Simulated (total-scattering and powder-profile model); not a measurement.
# Reading crystallite size from peak widths: Mg₂C₃

Mg₂C₃ (space group Pnnm, No. 58); a = 5.292 Å, b = 6.448 Å and c = 3.742 Å (computed by DFT). The lines were simulated for Cu Kα₁ and Kα₂ radiation with everything equal but the crystallites: large ones, ones of 100 nm and 12 nm, and ones with a microstrain of 0.2 %. The left panel shows the shape that the simulation gives one line, without its neighbours; the right one shows the widths of all lines. All widths are those of the Kα₁ line alone; the Kα₂ line beside it widens the peak that is measured.

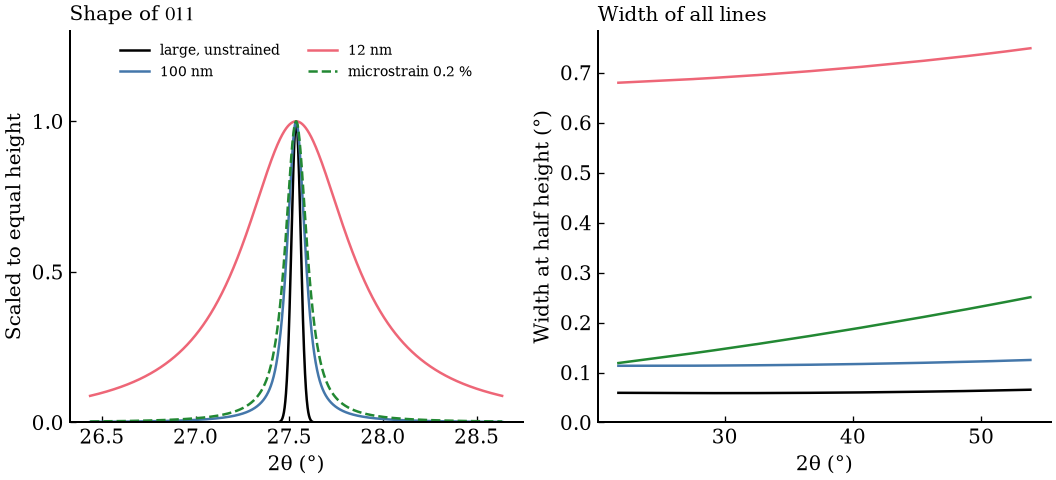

(011) at 27.5° is 0.059° wide for large, unstrained crystallites, which is the instrument's share, and 0.687° for crystallites of 12 nm. Scherrer's formula D = 0.9λ/(β cos θ), with the difference of 0.628° as β, gives 13.0 nm against the 12 nm put in; the two widths don't simply add, since the instrument's part is Gaussian and that of the size Lorentzian. Microstrain, a spread of the lattice constants, broadens lines by 4ε tan θ and so acts most at high angles (0.119° to 0.251° wide over this range at 0.2 %), while the size broadens them by 1/cos θ, nearly evenly at low angles. That difference tells the two apart. The structure is taken as given: this run doesn't tell whether it is the form that the compound takes at room conditions.
